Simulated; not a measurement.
# How electrons decay in LiLuO₂

LiLuO₂ (space group R3̄m, No. 166), a = 3.274 Å and c = 15.098 Å. The states were computed for this cell by PBE. Shown are waves along the normal of the (001) plane, without any component across it: on the right those that travel, on the left how fast the others decay. Energies count from the highest filled level.

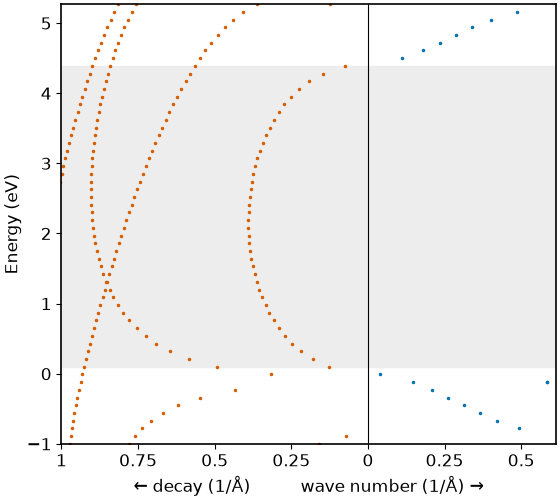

In the shaded range no wave travels along this direction; there every state dies off. The slowest one falls off by a factor e over 2.6 Å where it decays the fastest, 2.1 eV above the lower edge of that range. The chance to tunnel goes with the square of the amplitude: a layer 1.0 nm thick passes of the order of exp(−2 × 0.39 × 10) = 0.0004 of the waves at that energy. PBE makes the gap too small as a rule, and with it the decay. The structure is taken as given: this run doesn't tell whether it is the form that the compound takes at room conditions.

Run time: 33 s on 2 threads of Arm Neoverse N1, shared host (SCF and transmission, PBE, LiLuO2, 4 atoms, k-mesh 8×8×8, cutoff 420 eV).
